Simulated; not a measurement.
Run report: GeIClF$_{2}$, molecular dynamics (part 1 of 2)

GeIClF$_{2}$, SMILES [F][Ge]([F])([Cl])[I], computed with RKS r2SCAN-d4/def2-SVP.

The geometry comes from this level: PBE0-D4/def2-TZVP. Figures and captions count atoms from 1; the log counts them from 0 in places.

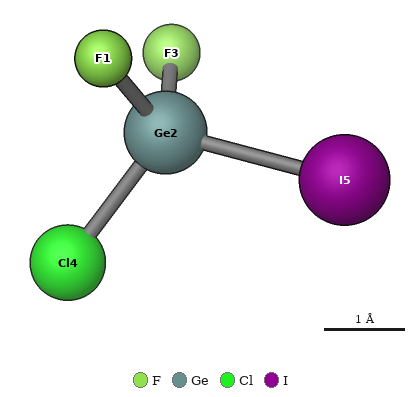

Figure 1. The starting structure (ball-and-stick view, seen at a tilt; atoms are numbered from 1 in the order of the input). Sticks mark near contacts. Bond lengths as drawn: Cl–Ge 2.11 Å, F–Ge 1.71 Å and Ge–I 2.45 Å.

Input
```yaml
crystal:
  periodic: [false, false, false]
  atoms:
    - {symbol: F, position_ang: [1.325391, -1.090978, 0.451028]}
    - {symbol: Ge, position_ang: [0.004901, -0.078261, 0.053799]}
    - {symbol: F, position_ang: [-0.862135, 0.122805, 1.514929]}
    - {symbol: Cl, position_ang: [-1.230384, -1.118601, -1.299091]}
    - {symbol: I, position_ang: [0.812027, 2.091336, -0.762164]}
basis:
  gaussian: {orbitals: def2-SVP}
hamiltonian: {xc: {name: r2SCAN}, dispersion: d4}
md: {timestep: 1 fs, n_steps: 30, ensemble: nvt_langevin, temperature: 700, initial_velocities: maxwell_boltzmann, friction: 0.01, seed: 791}
```

Machine: 4 threads of AMD EPYC, 15 GiB of memory available, shared host.

Launched with:
```bash
dft run in.yaml --threads 4 --pin off --events-out ev --progress --plain --max-ram 10444MiB
```

The program's output
```
Functional definition: r2SCAN
  name "r2SCAN"
  cite "Furness, Kaplan, Ning, Perdew & Sun, J. Phys. Chem. Lett. 11, 8208 (2020) doi:10.1021/acs.jpclett.0c02405"
  cite "Furness, Kaplan, Ning, Perdew & Sun, J. Phys. Chem. Lett. 11, 9248 (2020) doi:10.1021/acs.jpclett.0c03077"
  parent r2scan
  parameter k0 = 0.174
  parameter k1 = 0.065
  parameter a1 = 4.9479
  exchange = r2scan_x(k0 = k0, k1 = k1, a1 = a1)
  correlation = r2scan_c
1158 factors; their error is unknown
mean field evaluation 1: about -82561.0164 eV, gradient 4.7e1 eV
mean field evaluation 2: about -82547.1737 eV, gradient 1.0e2 eV
mean field evaluation 4: about -82564.3680 eV, gradient 4.0e0 eV
mean field evaluation 8: about -82564.4022 eV, gradient 7.1e-2 eV
mean field evaluation 16: about -82564.3384 eV, gradient 3.7e-5 eV
mean field -82564.33836935 eV, -3034.1834709550 hartree, gradient 3.7e-5 eV, S^2 0.000000; 0 other end points of the search recorded, 0 dependent functions left out
the calculation of the forces begins
reference -82564.33837679 eV, -3034.1834712286 hartree; 46, 46 occupied and 58, 58 virtual orbitals, 1158 factors
md step     0: t =     0.00 fs  T =   560.0 K  F+E_penalty+E_count = -82564.37839480 eV  E_kin = 0.361928 eV  (27 SCF iters)
these checks for a lower state are left out or cut short: starts, cluster_reference, orbital_swaps, neighbouring_geometries, increment
1158 factors; their error is unknown
mean field -82564.33711762 eV, -3034.1834249549 hartree, gradient 7.2e-5 eV, S^2 0.000000; 0 other end points of the search recorded, 0 dependent functions left out
the calculation of the forces begins
reference -82564.33712507 eV, -3034.1834252285 hartree; 46, 46 occupied and 58, 58 virtual orbitals, 1158 factors
md step     1: t =     1.00 fs  T =   611.7 K  F+E_penalty+E_count = -82564.37714816 eV  E_kin = 0.395337 eV  (29 SCF iters)
[... from here on the SCF iterations and repeated set-up lines of each step are left out, up to the last step ...]
md step     2: t =     2.00 fs  T =   737.9 K  F+E_penalty+E_count = -82564.37415307 eV  E_kin = 0.476923 eV  (29 SCF iters)
md step     3: t =     3.00 fs  T =   710.2 K  F+E_penalty+E_count = -82564.36946978 eV  E_kin = 0.459013 eV  (29 SCF iters)
md step     4: t =     4.00 fs  T =   721.7 K  F+E_penalty+E_count = -82564.36399575 eV  E_kin = 0.466426 eV  (29 SCF iters)
md step     5: t =     5.00 fs  T =   739.6 K  F+E_penalty+E_count = -82564.35722614 eV  E_kin = 0.478027 eV  (29 SCF iters)
md step     6: t =     6.00 fs  T =   832.9 K  F+E_penalty+E_count = -82564.34933526 eV  E_kin = 0.538309 eV  (29 SCF iters)
md step     7: t =     7.00 fs  T =   799.5 K  F+E_penalty+E_count = -82564.34163440 eV  E_kin = 0.516693 eV  (29 SCF iters)
md step     8: t =     8.00 fs  T =   781.6 K  F+E_penalty+E_count = -82564.33469060 eV  E_kin = 0.505164 eV  (29 SCF iters)
md step     9: t =     9.00 fs  T =   740.5 K  F+E_penalty+E_count = -82564.32713279 eV  E_kin = 0.478602 eV  (29 SCF iters)
md step    10: t =    10.00 fs  T =   792.8 K  F+E_penalty+E_count = -82564.31935626 eV  E_kin = 0.512383 eV  (29 SCF iters)
md step    11: t =    11.00 fs  T =   777.7 K  F+E_penalty+E_count = -82564.31201298 eV  E_kin = 0.502618 eV  (31 SCF iters)
md step    12: t =    12.00 fs  T =   758.4 K  F+E_penalty+E_count = -82564.30416545 eV  E_kin = 0.490163 eV  (31 SCF iters)
md step    13: t =    13.00 fs  T =   698.0 K  F+E_penalty+E_count = -82564.29651583 eV  E_kin = 0.451131 eV  (31 SCF iters)
md step    14: t =    14.00 fs  T =   767.4 K  F+E_penalty+E_count = -82564.28876901 eV  E_kin = 0.495968 eV  (31 SCF iters)
md step    15: t =    15.00 fs  T =   681.7 K  F+E_penalty+E_count = -82564.28030260 eV  E_kin = 0.440613 eV  (31 SCF iters)
md step    16: t =    16.00 fs  T =   702.4 K  F+E_penalty+E_count = -82564.27187500 eV  E_kin = 0.453980 eV  (31 SCF iters)
md step    17: t =    17.00 fs  T =   690.3 K  F+E_penalty+E_count = -82564.26301004 eV  E_kin = 0.446132 eV  (31 SCF iters)
md step    18: t =    18.00 fs  T =   670.3 K  F+E_penalty+E_count = -82564.25472567 eV  E_kin = 0.433193 eV  (30 SCF iters)
md step    19: t =    19.00 fs  T =   656.6 K  F+E_penalty+E_count = -82564.24662652 eV  E_kin = 0.424380 eV  (29 SCF iters)
md step    20: t =    20.00 fs  T =   559.0 K  F+E_penalty+E_count = -82564.23739465 eV  E_kin = 0.361283 eV  (29 SCF iters)
md step    21: t =    21.00 fs  T =   567.1 K  F+E_penalty+E_count = -82564.22766132 eV  E_kin = 0.366502 eV  (28 SCF iters)
md step    22: t =    22.00 fs  T =   524.6 K  F+E_penalty+E_count = -82564.21757609 eV  E_kin = 0.339068 eV  (29 SCF iters)
md step    23: t =    23.00 fs  T =   550.6 K  F+E_penalty+E_count = -82564.20641025 eV  E_kin = 0.355834 eV  (29 SCF iters)
md step    24: t =    24.00 fs  T =   508.4 K  F+E_penalty+E_count = -82564.19487405 eV  E_kin = 0.328562 eV  (29 SCF iters)
md step    25: t =    25.00 fs  T =   543.6 K  F+E_penalty+E_count = -82564.18497721 eV  E_kin = 0.351347 eV  (29 SCF iters)
md step    26: t =    26.00 fs  T =   531.8 K  F+E_penalty+E_count = -82564.17729852 eV  E_kin = 0.343701 eV  (29 SCF iters)
md step    27: t =    27.00 fs  T =   493.8 K  F+E_penalty+E_count = -82564.17266236 eV  E_kin = 0.319140 eV  (29 SCF iters)
md step    28: t =    28.00 fs  T =   467.6 K  F+E_penalty+E_count = -82564.17059519 eV  E_kin = 0.302211 eV  (29 SCF iters)
md step    29: t =    29.00 fs  T =   433.7 K  F+E_penalty+E_count = -82564.16905441 eV  E_kin = 0.280285 eV  (28 SCF iters)
these checks for a lower state are left out or cut short: starts, cluster_reference, orbital_swaps, neighbouring_geometries, increment
1158 factors; their error is unknown
mean field -82564.12732764 eV, -3034.1757153151 hartree, gradient 7.3e-5 eV, S^2 0.000000; 0 other end points of the search recorded, 0 dependent functions left out
the calculation of the forces begins
reference -82564.12733513 eV, -3034.1757155907 hartree; 46, 46 occupied and 58, 58 virtual orbitals, 1158 factors
1158 factors; their error is unknown
mean field -82564.12732764 eV, -3034.1757153151 hartree, gradient 7.3e-5 eV, S^2 0.000000; 1 other end points of the search recorded, 0 dependent functions left out
the calculation of the forces begins
reference -82564.12733513 eV, -3034.1757155907 hartree; 46, 46 occupied and 58, 58 virtual orbitals, 1158 factors
md step    30: t =    30.00 fs  T =   432.2 K  F+E_penalty+E_count = -82564.16733258 eV  E_kin = 0.279319 eV  (29 SCF iters)
```

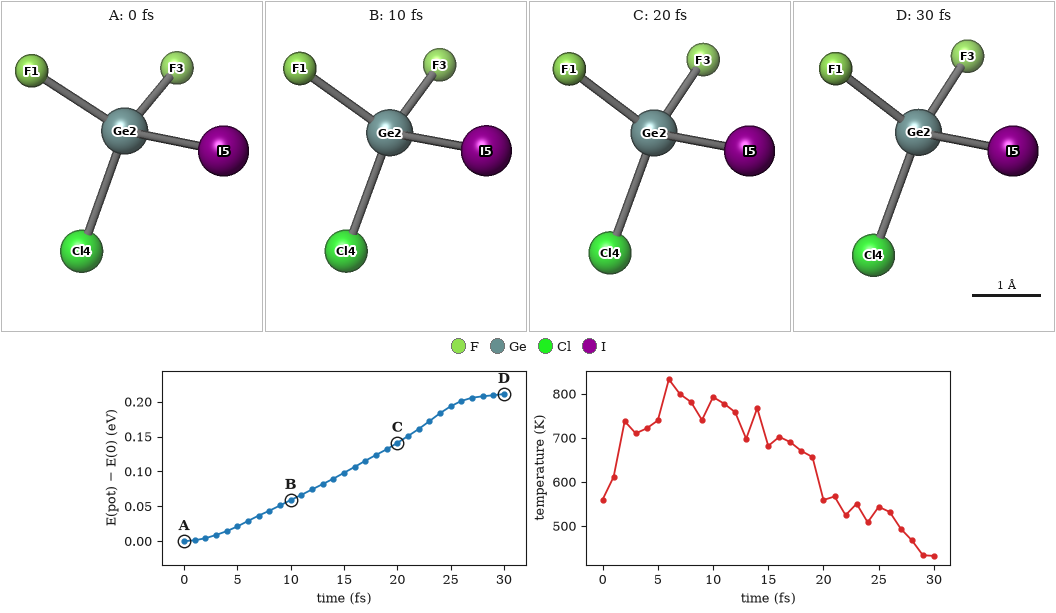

Figure 2. Frames of the molecular dynamics (ball-and-stick, seen at a tilt) above the curves, on which the letters mark them. The trajectory kept here has 31 frames over 30 fs. The temperature starts at 560 K, ranges from 432 to 833 K and averages 563 K over the second half. The potential energy ends 0.211 eV above its first value. After an unweighted best fit of the last frame on the first, the root-mean-square displacement is 0.13 Å.

```
Total energy: -82564.16734007 eV, -3034.1771857451 hartree
Atom 0 at     1.359156    -0.814303     0.563609 Å, force     0.184032    -0.820491     0.174819 eV/Å
Atom 1 at    -0.090786    -0.051471     0.087337 Å, force     0.023892     1.198115     1.370603 eV/Å
Atom 2 at    -0.865239     0.268318     1.652672 Å, force     0.301226    -0.433356    -1.486989 eV/Å
Atom 3 at    -1.204019    -1.145824    -1.317630 Å, force    -0.291923    -0.302516     0.082174 eV/Å
Atom 4 at     0.876982     2.001636    -0.871187 Å, force    -0.217227     0.358248    -0.140606 eV/Å
Dipole moment:    -0.111229     0.078108    -0.329537 e Å
```

Trajectory as extended XYZ (Å, eV, eV/Å), 31 frames, from step=0 to step=30
```
5
Properties=species:S:1:pos:R:3:forces:R:3 step=0 time_fs=0.0 energy=-82564.37840 temperature=560.0
F     1.3254   -1.0910    0.4510    0.2196  -0.1670   0.0780
Ge    0.0049   -0.0783    0.0538    0.0521   0.1546  -0.0694
F    -0.8621    0.1228    1.5149   -0.1356   0.0303   0.2507
Cl   -1.2304   -1.1186   -1.2991   -0.1825  -0.1479  -0.2065
I     0.8120    2.0913   -0.7622    0.0464   0.1300  -0.0527
5
Properties=species:S:1:pos:R:3:forces:R:3 step=1 time_fs=1.0 energy=-82564.37715 temperature=611.7
F     1.3289   -1.0818    0.4573    0.1331  -0.1215   0.0434
Ge    0.0002   -0.0760    0.0548    0.2290   0.1042  -0.0601
F    -0.8600    0.1229    1.5174   -0.1899   0.0447   0.3096
Cl   -1.2301   -1.1186   -1.2962   -0.2131  -0.1766  -0.2335
I     0.8139    2.0886   -0.7647    0.0408   0.1493  -0.0594
5
Properties=species:S:1:pos:R:3:forces:R:3 step=2 time_fs=2.0 energy=-82564.37415 temperature=737.9
F     1.3329   -1.0718    0.4638    0.0410  -0.0772   0.0080
Ge   -0.0049   -0.0742    0.0555    0.4271   0.0750  -0.0280
F    -0.8579    0.1241    1.5197   -0.2420   0.0560   0.3649
Cl   -1.2293   -1.1183   -1.2928   -0.2606  -0.2214  -0.2782
I     0.8158    2.0857   -0.7674    0.0345   0.1676  -0.0666
5
Properties=species:S:1:pos:R:3:forces:R:3 step=3 time_fs=3.0 energy=-82564.36947 temperature=710.2
F     1.3378   -1.0615    0.4705   -0.0634  -0.0289  -0.0301
Ge   -0.0101   -0.0728    0.0561    0.6424   0.0605   0.0234
F    -0.8560    0.1267    1.5219   -0.2888   0.0627   0.4116
Cl   -1.2280   -1.1180   -1.2891   -0.3172  -0.2760  -0.3318
I     0.8176    2.0826   -0.7704    0.0269   0.1816  -0.0731
5
Properties=species:S:1:pos:R:3:forces:R:3 step=4 time_fs=4.0 energy=-82564.36400 temperature=721.7
F     1.3426   -1.0515    0.4771   -0.1673   0.0165  -0.0665
Ge   -0.0152   -0.0716    0.0564    0.8298   0.0631   0.1277
F    -0.8548    0.1311    1.5253   -0.3050   0.0596   0.4065
Cl   -1.2265   -1.1177   -1.2855   -0.3774  -0.3341  -0.3878
I     0.8192    2.0797   -0.7734    0.0199   0.1949  -0.0800
5
Properties=species:S:1:pos:R:3:forces:R:3 step=5 time_fs=5.0 energy=-82564.35723 temperature=739.6
F     1.3471   -1.0413    0.4825   -0.2608   0.0514  -0.0977
Ge   -0.0202   -0.0705    0.0563    0.9965   0.0826   0.2574
F    -0.8537    0.1366    1.5289   -0.3071   0.0510   0.3768
Cl   -1.2248   -1.1175   -1.2821   -0.4424  -0.3962  -0.4478
I     0.8209    2.0764   -0.7764    0.0139   0.2112  -0.0887
5
Properties=species:S:1:pos:R:3:forces:R:3 step=6 time_fs=6.0 energy=-82564.34934 temperature=832.9
F     1.3520   -1.0301    0.4879   -0.3505   0.0789  -0.1277
Ge   -0.0251   -0.0693    0.0558    1.1490   0.0996   0.3825
F    -0.8526    0.1425    1.5321   -0.3086   0.0407   0.3444
Cl   -1.2233   -1.1177   -1.2796   -0.4995  -0.4529  -0.4989
I     0.8227    2.0728   -0.7796    0.0097   0.2337  -0.1003
5
Properties=species:S:1:pos:R:3:forces:R:3 step=7 time_fs=7.0 energy=-82564.34163 temperature=799.5
F     1.3563   -1.0178    0.4936   -0.4146   0.0861  -0.1508
Ge   -0.0295   -0.0681    0.0554    1.2489   0.1321   0.5231
F    -0.8520    0.1480    1.5361   -0.2931   0.0264   0.2791
Cl   -1.2216   -1.1179   -1.2780   -0.5469  -0.5022  -0.5394
I     0.8244    2.0691   -0.7831    0.0056   0.2577  -0.1120
5
Properties=species:S:1:pos:R:3:forces:R:3 step=8 time_fs=8.0 energy=-82564.33469 temperature=781.6
F     1.3599   -1.0050    0.4993   -0.4431   0.0683  -0.1628
Ge   -0.0332   -0.0671    0.0550    1.2847   0.1918   0.6832
F    -0.8523    0.1528    1.5411   -0.2551   0.0070   0.1742
Cl   -1.2196   -1.1179   -1.2771   -0.5870  -0.5462  -0.5728
I     0.8262    2.0656   -0.7868    0.0005   0.2792  -0.1217
```

The run behind this (5 atoms in its input) needed 26 s of wall time on 4 threads of AMD EPYC 9R45. The machine was shared with other jobs. The program was a development build.
